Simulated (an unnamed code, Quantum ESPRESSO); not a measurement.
**InP (F-43m): Raman and infrared activity**

Aim: Raman and infrared lines of InP (F-43m).

Calculated with Quantum ESPRESSO 8.0 development, patched; DFT LDA, scalar-relativistic, plane waves, PseudoDojo norm-conserving pseudopotentials.

The experiments to compare with:

“Universal growth of ultra-thin III–V semiconductor single crystals” (2020, pmc:7414113) reports for InP, zinc blende, by Raman, 532 nm excitation (bulk InP reference crystal): Raman mode (TO, bulk) 306 cm⁻¹ [bulk reference spectrum shown in the supplement; assignment to TO implied by order].

Report form: the programs' logs are mostly left out.

The database entry behind the starting cell differs from later determinations by our own check (0.1 to 0.3 % short, probably kX units), so it need not match the best structure at ambient conditions.

In doubt: the program warns that the response may not be converged on this k-mesh (step 10), which bears on the force constants and all frequencies.

## (1) The structure

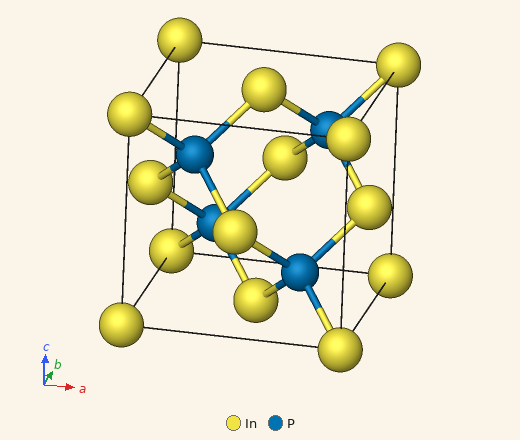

Start, viewed slightly off an axis; indium yellow, phosphorus blue. This picture shows the conventional cell, with its axes. Bonds to atoms that aren't drawn are left out. Some periodic images of atoms are drawn too.

## (2) A probe with smearing

Before anything dear is run, a loose run with smearing shows whether this is a metal and how far the cell is from rest.

Input file probe.in:

```
 &control
    calculation='scf',
    prefix='x',
    outdir='./tmp',
    pseudo_dir='./pseudo',
    tprnfor=.true.,
    tstress=.true.,
    verbosity='high',
 /
 &system
    ibrav=2,
    celldm(1)=11.07568482,
    nat=2,
    ntyp=2,
    ecutwfc=70.0,
    occupations='smearing',
    smearing='gaussian',
    degauss=0.01,
 /
 &electrons
    conv_thr=1.0d-07,
    mixing_beta=0.7,
    electron_maxstep=100,
 /
ATOMIC_SPECIES
 In    114.8180  In.upf
 P      30.9738  P.upf
ATOMIC_POSITIONS crystal
 In     0.000000000   0.000000000   0.000000000
 P      0.250000000   0.250000000   0.250000000
K_POINTS automatic
 6 6 6 0 0 0
```

Command:

```
> OMP_NUM_THREADS=1 mpirun -n 8 pw.x -nk 8 -in probe.in > probe.out
```

Read from the output:

```
volume per atom   : 25.17 Å³
pressure          : -1.392 GPa
gap on the k-mesh : 0.4831 eV
```

A gap of 0.48 eV opens on this mesh, so the crystal is taken as an insulator; the start stands at -1.4 GPa.

## (3) Relaxing the cell and atoms

The harmonic expansion starts where the forces on the atoms vanish, and stress shifts the frequencies, so cell and atoms are relaxed with tight thresholds.

Input file relax.in:

```
 &control
    calculation='vc-relax',
    prefix='x',
    outdir='./tmp',
    pseudo_dir='./pseudo',
    tprnfor=.true.,
    tstress=.true.,
    forc_conv_thr=2.0d-05,
    etot_conv_thr=1.0d-07,
    nstep=40,
 /
 &system
    ibrav=2,
    celldm(1)=11.07568482,
    nat=2,
    ntyp=2,
    ecutwfc=70.0,
    occupations='fixed',
    nbnd=11,
 /
 &electrons
    conv_thr=1.0d-11,
    mixing_beta=0.7,
    electron_maxstep=100,
 /
 &ions
 /
 &cell
    press_conv_thr=0.2,
 /
ATOMIC_SPECIES
 In    114.8180  In.upf
 P      30.9738  P.upf
ATOMIC_POSITIONS crystal
 In     0.000000000   0.000000000   0.000000000
 P      0.250000000   0.250000000   0.250000000
K_POINTS automatic
 12 12 12 0 0 0
```

Command:

```
> OMP_NUM_THREADS=1 mpirun -n 8 pw.x -nk 8 -in relax.in > relax.out
```

Step by step:

```tsv
step	energy less that of the first step (eV)	largest force (eV/Å)	pressure (GPa)	volume (Å³)
1	0.0000	0.0000	-1.34	50.33
2	-0.0024	0.0000	-0.89	49.99
3	-0.0041	0.0000	-0.18	49.48
4	-0.0042	0.0000	0.00	49.35
5	-0.0042	0.0000	0.00	49.35
6	-0.0041	0.0000	0.00	49.35
```

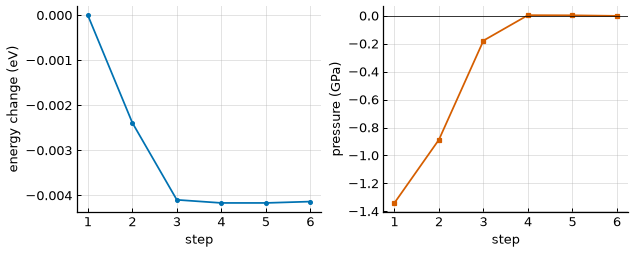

Energy and pressure along the relaxation.

```tsv
conventional cell, symmetrised	before	after	change
a (Å)	5.861	5.823	-0.7 %
b (Å)	5.861	5.823	-0.7 %
c (Å)	5.861	5.823	-0.7 %
volume (Å³/atom)	25.17	24.68	-1.9 %
```

Final coordinates:

```
In P
1.0
    -2.91134    0.00000    2.91134
     0.00000    2.91134    2.91134
    -2.91134    2.91134    0.00000
In P
1 1
Cartesian
  0.0000 0.0000 0.0000
  -1.4557 1.4557 1.4557
```

The last row of the table of steps is pw.x's closing run on a basis chosen anew for the final cell, so its energy can jump.

Numbers from this step:

```
volume per atom   : 24.68 Å³
pressure          : -0.001 GPa
gap on the k-mesh : 0.5948 eV
```

The volume changes by -1.9 % from the cell with which this run began.

## (4) Ground state

The response is built on this ground state, so it is converged far tighter than an energy would need. With a gap, occupations are fixed, which also allows the response to an electric field.

Input file scf.in:

```
 &control
    calculation='scf',
    prefix='x',
    outdir='./tmp',
    pseudo_dir='./pseudo',
    tprnfor=.true.,
    tstress=.true.,
 /
 &system
    ibrav=2,
    celldm(1)=11.00328088,
    nat=2,
    ntyp=2,
    ecutwfc=70.0,
    occupations='fixed',
    nbnd=11,
 /
 &electrons
    conv_thr=1.0d-12,
    mixing_beta=0.7,
    electron_maxstep=100,
 /
ATOMIC_SPECIES
 In    114.8180  In.upf
 P      30.9738  P.upf
ATOMIC_POSITIONS crystal
 In     0.000000000   0.000000000   0.000000000
 P      0.250000000   0.250000000   0.250000000
K_POINTS automatic
 12 12 12 0 0 0
```

Command:

```
> OMP_NUM_THREADS=1 mpirun -n 8 pw.x -nk 8 -in scf.in > scf.out
```

The cell stands at -0.001 GPa, close enough for phonons.

## (5) Linear response at Γ

At q = 0 one unit cell holds all displacements; symmetry groups them into irreducible representations that are solved one by one. The response to a field gives ε∞ and the Born charges, which polar modes need. Third-order response adds the Raman tensors.

Input file ph.in:

```
phonons
 &inputph
    prefix='x',
    outdir='./tmp',
    fildyn='g.dyn',
    tr2_ph=1.0d-18,
    epsil=.true.,
    lraman=.true.,
    elop=.true.,
 /
0.000000000000 0.000000000000 0.000000000000
```

Command:

```
> OMP_NUM_THREADS=1 mpirun -n 8 ph.x -nk 8 -in ph.in > ph.out
```

Read from the output:

```yaml
miss_of_the_charge_sum_rule: 0.02294 e
largest_acoustic_frequency_at_the_zone_centre_before_the_sum_rule: -0.97 cm⁻¹
highest_optical_zone_centre_mode_no_lo_to_term: 304.2 cm⁻¹
lowest_optical_zone_centre_mode: 304.2 cm⁻¹
mean_high_frequency_dielectric_constant: 13.20
largest_born_charge_in_size_third_of_the_trace: 2.492 e
```

Born charge (rows field, columns displacement), before the sum rule (e), principal values of the symmetric part by kind of site:

```tsv
atom	atoms with these values	low	middle	high	mean
In1	1	2.47	2.47	2.47	2.47
P2	1	-2.49	-2.49	-2.49	-2.49
```

In full for In1:

```
2.47 0.00 0.00
0.00 2.47 0.00
0.00 0.00 2.47
```

High-frequency dielectric tensor:

```
13.20  0.00  0.00
 0.00 13.20  0.00
 0.00  0.00 13.20
```

The acoustic modes at Γ come out as far as 1.0 cm⁻¹ from zero, where they should vanish, a small numerical error; the Born charges miss their sum rule by 0.023 e, which is fair.

## (6) Modes with the sum rule

A rigid shift of the crystal must cost nothing, but grids and finite bases break this; the acoustic sum rule is imposed before the matrix is diagonalised again. With Born charges the intensities follow, and the static dielectric tensor.

Input file dynmat.in:

```
 &input
    fildyn='g.dyn',
    asr='simple',
    fileig='dynmat.eig',
    lperm=.true.,
 /
```

Command:

```
> dynmat.x -in dynmat.in > dynmat.out
```

This step gave:

```
mean static dielectric constant : 15.92
```

Unit eigenvectors of the mass-weighted matrix after the sum rule; no LO-TO term. Modes at Γ, with each element's share of the kinetic energy:

```tsv
mode	frequency (cm⁻¹)	symmetry	In %	P %
1	0.0	acoustic	79	21
2	0.0	acoustic	79	21
3	0.0	acoustic	79	21
4	304.2	T2	21	79
5	304.2	T2	21	79
6	304.2	T2	21	79
```

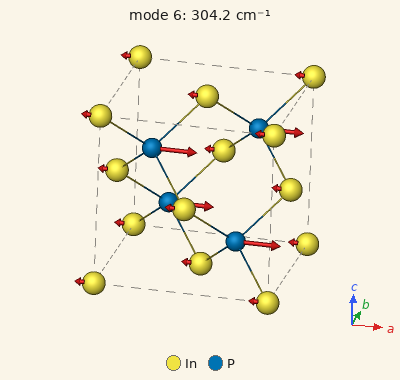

Displacement patterns of mode 6 at Γ; arrows are exaggerated. Bonds to atoms that aren't drawn are left out. Some periodic images of atoms are drawn too.

Degenerate modes summed, no LO-TO term. Infrared lines, with heights relative to the strongest:

```tsv
position (cm⁻¹)	lines merged	label	IR intensity, relative
304	3	T2	100
```

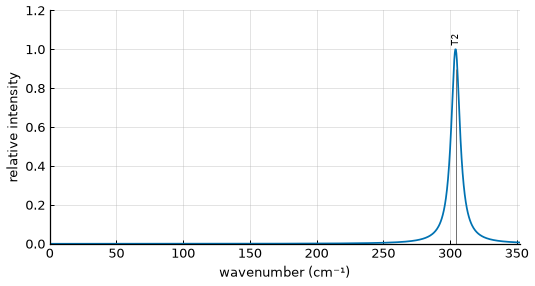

The infrared spectrum, broadened with Lorentzians of width 8 cm⁻¹; bars mark the lines.

Degenerate modes summed. Raman lines, with heights relative to the strongest:

```tsv
position (cm⁻¹)	lines merged	label	Raman activity, relative
304	3	T2	100
```

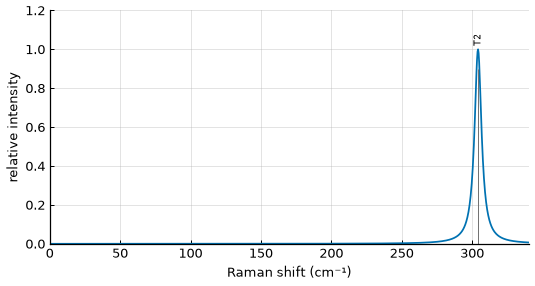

The Raman spectrum, broadened with Lorentzians of width 6 cm⁻¹; bars mark the lines.

Static dielectric tensor (ions relaxed, fixed cell):

```
15.92  0.00  0.00
 0.00 15.92  0.00
 0.00  0.00 15.92
```

The rule moves no optical mode by more than 0.1 cm⁻¹.

## (7) Sum rules set otherwise (asr no)

Without the rule the raw error of the acoustic modes shows.

Input file dynmat.in:

```
 &input
    fildyn='g.dyn',
    asr='no',
    fileig='dynmat.eig',
    lperm=.true.,
 /
```

Command:

```
> dynmat.x -in dynmat.in > dynmat.out
```

Read from the output:

```yaml
mean_static_dielectric_constant: 15.93
```

Zone-centre frequencies as printed; negative means imaginary. Modes:

```tsv
mode	frequency (cm⁻¹)
1	-0.97
2	-0.97
3	-0.97
4	304.2
5	304.2
6	304.2
```

Against the first rule no mode moves by more than 1.0 cm⁻¹.

## (8) Sum rules set otherwise: a sum rule for molecules or wires on a crystal

This rule also removes rotations, which suits wires and not a crystal; it is tried to see the harm.

Input file dynmat.in:

```
 &input
    fildyn='g.dyn',
    asr='one-dim',
    fileig='dynmat.eig',
    lperm=.true.,
 /
```

Command:

```
> dynmat.x -in dynmat.in > dynmat.out
```

The run ended normally, but on settings that are not sound.

The fault: a sum rule for molecules or wires on a crystal; 1 optical mode is projected out to zero frequency, as if it were a rotation, and the static dielectric tensor is spoilt.

For a crystal the rule has to be 'simple' or 'crystal'.

Zone-centre frequencies as printed; negative means imaginary. Modes:

```tsv
mode	frequency (cm⁻¹)
1	0
2	0
3	0
4	0
5	304.2
6	304.2
```

## (9) Modes along a direction of q (1 0 0)

A longitudinal polar mode sets up a macroscopic field that stiffens it; the term hangs on the direction from which q goes to zero.

Input file dynmat.in:

```
 &input
    fildyn='g.dyn',
    asr='simple',
    fileig='dynmat.eig',
    q(1)=1.0,
    q(2)=0.0,
    q(3)=0.0,
 /
```

Command:

```
> dynmat.x -in dynmat.in > dynmat.out
```

Read from the output:

```yaml
highest_mode_moved_by_the_lo_to_term: 334.0 cm⁻¹
```

Zone-centre frequencies as printed; negative means imaginary. Modes:

```tsv
mode	frequency (cm⁻¹)
1	0
2	0
3	0
4	304.2
5	304.2
6	334
```

The field moves one mode, from 304 to 334 cm⁻¹; the others stay.

## (10) The same in the unnamed code

A second program on the same cell, potentials, cutoff and meshes tests the implementation of the phonon response, not its convergence. Its field response is summed in its own way. Its k mesh is centred on Γ.

This step: DFT LDA, scalar-relativistic, plane waves, PseudoDojo norm-conserving pseudopotentials (unnamed code).

Input file input.yaml:

```yaml
crystal:
  lattice:
    - [-2.9113427422, 0.0, 2.9113427422]
    - [0.0, 2.9113427422, 2.9113427422]
    - [-2.9113427422, 2.9113427422, 0.0]
  atoms:
    - { symbol: In, position: [0.0, 0.0, 0.0] }
    - { symbol: P, position: [0.25, 0.25, 0.25] }
kpoints:
  mp_grid: { grid: [12, 12, 12] }
hamiltonian:
  xc: lda
  pseudopotentials: { kind: nc, accuracy: standard }
scf:
  occupations: { method: fixed }
output:
  eigenvalues: true
basis:
  ecutwfc: 952.399
phonons:
  method: dfpt
  dielectric: true
  rigid_motions: translations
  raman: true
```

Command:

```
> dft run input.yaml --threads 8 --pin off --max-ram 16384MiB --backend cpu --events-out ev --progress --plain --runs-dir out
```

The job ended after 4.4 min (8 threads; peak memory 2.3 GiB; 28 min of CPU time).

Numbers from this step:

```
sum-rule residual before enforcement             : 2.05e-4 eV/Å²
miss of the charge sum rule                      : 4.30e-4 e
estimated error of the dielectric tensor         : 0.03363
estimated error of the Born charges              : 0.01447 e
mean high-frequency dielectric constant          : 11.59
largest Born charge in size (third of the trace) : 2.460 e
mean static dielectric constant                  : 14.27
highest mode moved by the LO-TO term             : 337.4 cm⁻¹
```

Transverse modes. Lines of the infrared spectrum (strongest = 100):

```tsv
position (cm⁻¹)	label	IR intensity ((D/Å)²/amu), degenerate modes summed, relative
304	T2	100
```

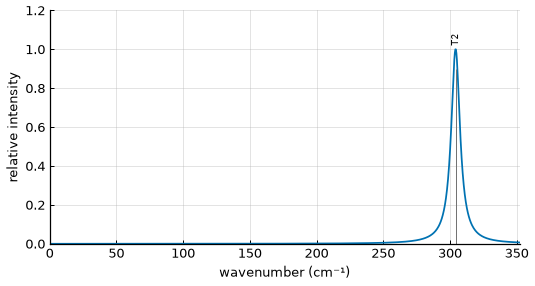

The infrared spectrum, broadened with Lorentzians of width 8 cm⁻¹; bars mark the lines.

Activity x (w_L - w)^4 (n + 1)/w, 532 nm, 300 K. Lines of the Raman spectrum (strongest = 100):

```tsv
position (cm⁻¹)	label	Stokes intensity, strongest 100
304	T2	100
```

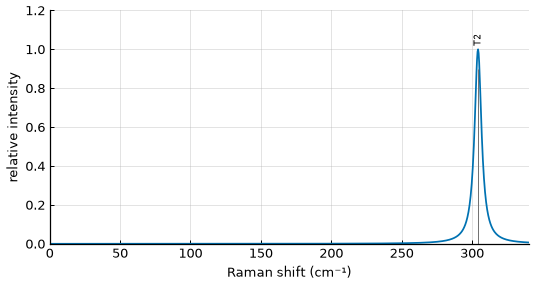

The Raman spectrum, broadened with Lorentzians of width 6 cm⁻¹; bars mark the lines.

The log warns that the force constants on this k mesh are to be taken as unconverged.

## (11) Side by side: QE PseudoDojo and the unnamed code, PseudoDojo

Numbers from this step:

| Property | Result |
| --- | --- |
| root-mean-square difference | 0.01 cm⁻¹ |
| largest difference | 0.01 cm⁻¹ |

Frequencies side by side, by row:

```tsv
q (reciprocal lattice)	mode	QE PseudoDojo (cm⁻¹)	unnamed code, PseudoDojo (cm⁻¹)
0 0 0	1	0	0
0 0 0	2	0	0
0 0 0	3	0	0
0 0 0	4	304.2	304.2
0 0 0	5	304.2	304.2
0 0 0	6	304.2	304.2
```

The two runs side by side. Further quantities:

```tsv
quantity	QE PseudoDojo	unnamed code, PseudoDojo
mean ε∞	13.2	11.59
largest Born charge in size (e; the first before, the second after the charge sum rule)	2.492	2.46
summed IR intensity ((D/Å)²/amu)	17.46	17.17
summed Raman activity (Å⁴/amu)	3916	1305
```

At the zone centre the largest difference (acoustic modes at Γ apart) is 0.003 % of the highest mode; the summed Raman activity differs by 200 %.

## (12) Summary of results

```json
{
 "space group after relaxation": "F-43m",
 "volume per atom": "24.7 Å³",
 "gap on the k-mesh": "0.595 eV",
 "highest optical zone-centre mode (no LO-TO term)": "304.2 cm⁻¹",
 "highest mode moved by the LO-TO term (probably not converged in the k mesh)": "334.0 cm⁻¹",
 "mean high-frequency dielectric constant (probably not converged in the k mesh)": "13.2",
 "largest Born charge in size (third of the trace) (probably not converged in the k mesh)": "2.49 e",
 "mean static dielectric constant (probably not converged in the k mesh)": "15.9",
 "imaginary optical modes at the zone centre (no q mesh in this session)": "none",
 "largest difference from the unnamed code, PseudoDojo": "0.01 cm⁻¹"
}
```

In words: The largest Raman activity of InP (F-43m) lies at 304 cm⁻¹ and the strongest infrared line at 304 cm⁻¹ (transverse modes). At the LDA level the optical modes of InP (F-43m) at the zone centre (no LO-TO term) lie at 304 cm⁻¹. Along the directions run, the highest mode that the macroscopic field moves lies at 334 cm⁻¹. Lattice motion raises the mean dielectric constant from 13.20 to 15.92. The Raman intensities rest on static tensors of the transverse modes; green light lies near or above this gap, where resonance changes them. ε∞, the Born charges and what follows from them are probably not converged in the k mesh. The Lyddane-Sachs-Teller relation holds: (ωLO/ωTO)² is 1.21 and ε₀/ε∞ is 1.21. QE PseudoDojo and the unnamed code, PseudoDojo agree to 0.01 cm⁻¹ (0.003 % of the highest mode compared) on all solved modes but the acoustic ones at Γ, without the LO-TO term. The highest LO mode, which hangs on the field response, is 334 against 337 cm⁻¹. The mean ε∞ is 13.20 against 11.59: the first is summed on the ground state's k mesh, while the unnamed code refines the mesh of its field response. These are harmonic frequencies at zero temperature: anharmonic shifts and linewidths and thermal expansion are left out. The unnamed code's log warns that force constants on this k mesh are to be taken as unconverged, an error that the frequencies of both programs share. The build is a development version in which the Raman tensors of release 7.5 are mended; dynmat.x leaves out the electro-optic term of LO lines.

Comparison with the measured values:

| quantity | measured | LDA PseudoDojo norm-conserving, Quantum ESPRESSO |
| --- | --- | --- |
| Raman mode, TO, bulk (cm⁻¹) | 306 | 304 (-0.6 %) |

Measured values from pmc:7414113 (2020).

How well it matches: The Raman mode is off by -0.6 %. For Raman mode the calculation has a static lattice, without zero-point motion or thermal expansion. Limits of convergence are named above.

[Host names and launcher messages were left out of these logs when they were recorded.]

[Logs are printed without paths, hosts, clocks, repeated set-up lines and the standing remarks that a program may print on its own settings, such as how far it seeks lower states.]

[Hosts, paths, dates, database ids (printed as entryN), source tags and the programs' standing remarks are cut or masked in the printed files.]
